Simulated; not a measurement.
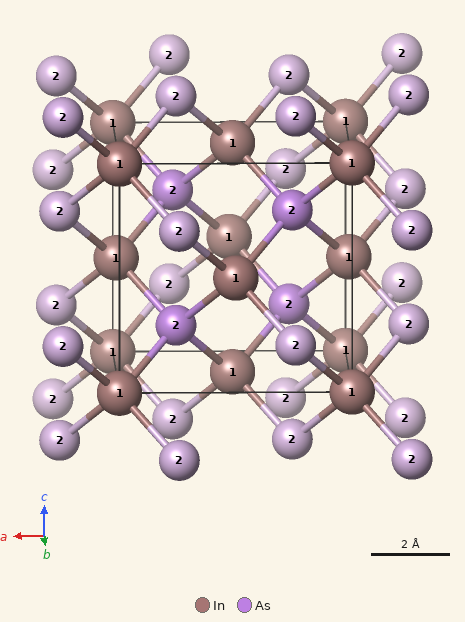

*The structure as given in the input (ball-and-stick view of the cell 4 times as large as that of the calculation, set on its symmetry axes, seen at an oblique angle; neighbours outside the cell are drawn fainter; atoms are numbered from 1 in the order of the input).*

Near neighbours in the crystal (not all of them lie inside the picture): In has 4 As at 2.61 Å; As has 4 In at 2.61 Å.

## Single-point calculation of InAs

System: InAs (2 atoms in the cell).
Method: DFT PBE, scalar-relativistic, plane waves, PAW; levels and slopes on a dense k mesh at the converged density, no spin polarisation.

The structure derives from an entry of the Crystallography Open Database. Figures and captions count atoms from 1; the log counts them from 0 in places.

**Input**
```yaml
crystal:
  lattice:
    - [0.0, 3.018, 3.018]
    - [3.018, 0.0, 3.018]
    - [3.018, 3.018, 0.0]
  atoms:
    - { symbol: In, position: [0.0, 0.0, 0.0] }
    - { symbol: As, position: [0.75, 0.75, 0.75] }
basis:
  ecutwfc: 420
kpoints:
  mp_grid: { grid: [12, 12, 12] }
hamiltonian:
  xc: pbe
scf:
  occupations: { method: gaussian, width: 0.05 }
output:
  forces: true
  eigenvalues: true
  eigenstates:
    nscf_kmesh: { grid: [34, 34, 34] }
    top_band: c6
    de_dk: true
    localisation: true
  stress: true
checkpoint:
  write: ck
  compress: false
  write_wavefunctions: false
  write_every: 100000
```

Run on 1 thread of Intel Xeon (Granite Rapids), 128 GiB of memory available, shared host.

Run as:
```bash
dft run input.yaml --threads 1 --pin off --max-ram 3072MiB --backend cpu --events-out ev --progress --plain --runs-dir out
```

**The program's output**
```
Engine: dft, x86_64-unknown-linux-gnu
Pseudopotentials: kind: paw
Pseudopotential: In, paw, valence charge 13, recommended cutoff 420 eV (normal), In.paw
Pseudopotential: As, paw, valence charge 15, recommended cutoff 420 eV (normal), As.paw
Functional definition: PBE
  parameter kappa = 0.804
  parameter beta = 0.06672455060314922
  exchange = pbe_x(kappa = kappa, mu = beta*pi^2/3)
  correlation = pbe_c(beta = beta)
Crystal: 2 atoms, lattice volume = 54.978 Å³
Basis set: ecut = 420 eV, 1067 PW (Γ), exchange–correlation on 60×60×60 points (8 copies of the dense FFT grid, shifted against one another)
Bands: 18, of which v1, the nominal top of the filled ones, is band 14 counted from 1 (13 counted from 0)
Symmetry: 24 space group operations
Space group: F-43m (ITA 216), of the structure as read, at distance tolerance 3.8e-5 Å
k-points: 72 of 1728 (time reversal used)
Non-local potential: In, projectors of the file, l = 0: 2, l = 1: 2, l = 2: 2, l = 3: 2
Non-local potential: As, projectors of the file, l = 0: 2, l = 1: 2, l = 2: 3, l = 3: 1
PAW form: soft (Blöchl's): semilocal exchange-correlation on the pseudo side does not see the compensation charge
PAW one-centre angular grid: In, 590 points (default); XC on 64 Gauss nodes
PAW one-centre angular grid: As, 590 points (default); XC on 64 Gauss nodes
Initial density: superposition of atomic densities (neutral atoms: chi_scale 0, normalization atom), corrected by the library's trained network
Initial wavefunctions: pseudopotential atomic-orbital guess
Functional: x = pbe(κ = 0.804, μ = 0.2195149727645171), c = pbe(β = 0.06672455060314922)
SCF iter   1: F=—  HF=-10454.419836 eV  |F-HF|=—  |Δ(HF+E_count)|=         —  Δρ=2.41e-3  dr2=6.88e-3  ethr=1.77e-3  ⟨swp⟩=6.0  Hψ=6339  notcnv=0
preconditioner: auto → none  [insulator: Δε(μ)=0.822 eV  Ē_g=14.776 eV  σ=0.050 eV  W_gap=0.67  n_scr=14 (ndim 8)  ℏωp=21.2 eV  f_vac=0.106  D(μ)=0.04/eV (n_scr^D=0)  ε∞_Penn≈3.1]
SCF iter   2: F=—  HF=-10454.416914 eV  |F-HF|=—  |Δ(HF+E_count)|=   2.92e-3  Δρ=1.02e-3  dr2=5.97e-4  ethr=2.46e-5  ⟨swp⟩=2.0  Hψ=2806  notcnv=0
SCF iter   3: F=—  HF=-10454.416782 eV  |F-HF|=—  |Δ(HF+E_count)|=   1.32e-4  Δρ=2.96e-4  dr2=5.68e-5  ethr=2.13e-6  ⟨swp⟩=2.0  Hψ=1945  notcnv=0
SCF iter   4: F=—  HF=-10454.416818 eV  |F-HF|=—  |Δ(HF+E_count)|=   3.57e-5  Δρ=1.03e-4  dr2=6.07e-6  ethr=2.03e-7  ⟨swp⟩=2.0  Hψ=1584  notcnv=0
SCF iter   5: F=—  HF=-10454.416823 eV  |F-HF|=—  |Δ(HF+E_count)|=   5.64e-6  Δρ=3.19e-5  dr2=6.11e-7  ethr=2.17e-8  ⟨swp⟩=2.0  Hψ=2305  notcnv=0
SCF iter   6: F=—  HF=-10454.416825 eV  |F-HF|=—  |Δ(HF+E_count)|=   1.49e-6  Δρ=5.30e-6  dr2=1.15e-8  ethr=2.18e-9  ⟨swp⟩=2.0  Hψ=2305  notcnv=0
SCF iter   7: F=—  HF=-10454.416825 eV  |F-HF|=—  |Δ(HF+E_count)|=   1.62e-8  Δρ=1.33e-6  dr2=5.70e-10  ethr=4.11e-11  ⟨swp⟩=2.0  Hψ=2305  notcnv=0
SCF iter   8: F=—  HF=-10454.416825 eV  |F-HF|=—  |Δ(HF+E_count)|=  8.99e-10  Δρ=3.91e-7  dr2=5.21e-11  ethr=2.03e-12  ⟨swp⟩=2.0  Hψ=2305  notcnv=0
SCF iter   9: F=-10454.416825 eV  HF=-10454.416825 eV  |F-HF|=1.82e-12  |Δ(HF+E_count)|=  6.37e-11  Δρ=3.56e-8  dr2=4.22e-13  ethr=1.00e-12  ⟨swp⟩=6.0  Hψ=5748  notcnv=0
SCF 1 converged in 9 iterations: F = -10454.416825 eV  dr2 = 4.22e-13
  greatest PAW one-centre occupation: 0.999 electrons in one spin orbital (limit 2), on the As atom at site 1 (counted from 0), in its partial waves of l = 2
NSCF: frozen V_eff on 1059 k-points
SCF converged after 9 iterations
Free energy (F): -10454.416825 eV
Harris-Foulkes:  -10454.416825 eV  (|F-HF|=1.82e-12)
Internal energy: -10454.416777 eV  (E = F + TS)
E sigma→0 (E₀):  -10454.416801 eV
Entropy (-TS):   -0.000047 eV (-0.024 meV/atom)
Fermi energy:    7.936444 eV
--- Per-component energies (eV) ---
  E_band       = -309.937273
  E_kinetic    = 347.377341
  E_local      = -3267.607524  (includes V_loc(G=0)·N_el)
  E_nonlocal   = -303.271098
  E_hartree    = 1582.439073
  E_xc         = -294.804379
  E_vxc        = -178.990784  (∫ρ·V_xc dr)
  E_paw        = -5990.750807  (= ΣΔE_a)
  E_vpaw       = -72.323370  (= ΣTr[D̂ρ^β])
  E_aug_tail   = 0.000035  (compensation charges beyond the density's cutoff)
  E_ewald      = -2527.799418
  E_smearing   = -0.000047  (= −TS)
  E_closure    = 0.000000  (closes the sum)
  Σ components = -10454.416825   (vs F -10454.416825, Δ=0.00e0)
--- Forces (eV/Å), atoms counted from 1 ---
  atom   1  In    -0.00000000     0.00000000     0.00000000
  atom   2  As     0.00000000    -0.00000000    -0.00000000
  max |Σ_I F_I| component: 2.20e-16 eV/Å
--- Stress (GPa, compression-positive) ---
        4.272134      -0.000000      -0.000000
       -0.000000       4.272134       0.000000
       -0.000000       0.000000       4.272134
  P = ⅓ Tr σ = 4.2721 GPa (42.721 kbar)
--- Band table (eV; the first three rows and the last of 72) ---
  k-point 0: bands = ["-27.0569", "-27.0569", "-27.0569", "-27.0488", "-27.0488", "-6.4760", "-6.4760", "-6.4760", "-6.3479", "-6.3479", "-3.9787", "7.7506", "7.9205", "7.9205", "7.9205", "11.8420", "11.8420", "11.8420"]
  k-point 1: bands = ["-27.0569", "-27.0569", "-27.0569", "-27.0488", "-27.0488", "-6.4856", "-6.4732", "-6.4732", "-6.3480", "-6.3480", "-3.9054", "6.6618", "7.8285", "7.8285", "8.7568", "11.8742", "11.9780", "11.9780"]
  k-point 2: bands = ["-27.0569", "-27.0568", "-27.0568", "-27.0488", "-27.0488", "-6.5110", "-6.4660", "-6.4660", "-6.3479", "-6.3479", "-3.6934", "5.4177", "7.6051", "7.6051", "9.1861", "12.2542", "12.2884", "12.2884"]
  k-point 71: bands = ["-27.0569", "-27.0569", "-27.0564", "-27.0488", "-27.0485", "-6.6397", "-6.4244", "-6.4002", "-6.3636", "-6.3398", "-1.8952", "2.2124", "4.9512", "5.0333", "12.1602", "12.2203", "12.9431", "14.0165"]
--- Fermi surface from the table of eigenstates not read: on its mesh, or on one of the eight of every second point, the electrons fill whole bands (an insulator's do; a metal wants a denser output.eigenstates.nscf_kmesh) ---
```

**Summary**

| quantity | value |
| --- | --- |
| outcome | converged |
| space group (tolerance 0.01 Å) | F-43m (216) |
| electrons treated | 28 |
| free energy | −10454.4168 eV |
| Fermi energy | 7.936 eV |
| pressure | 4.27 GPa |
| largest force (length of the vector) | under 0.001 eV/Å |
| wall time | 45 s |
| peak memory | 0.94 GiB |
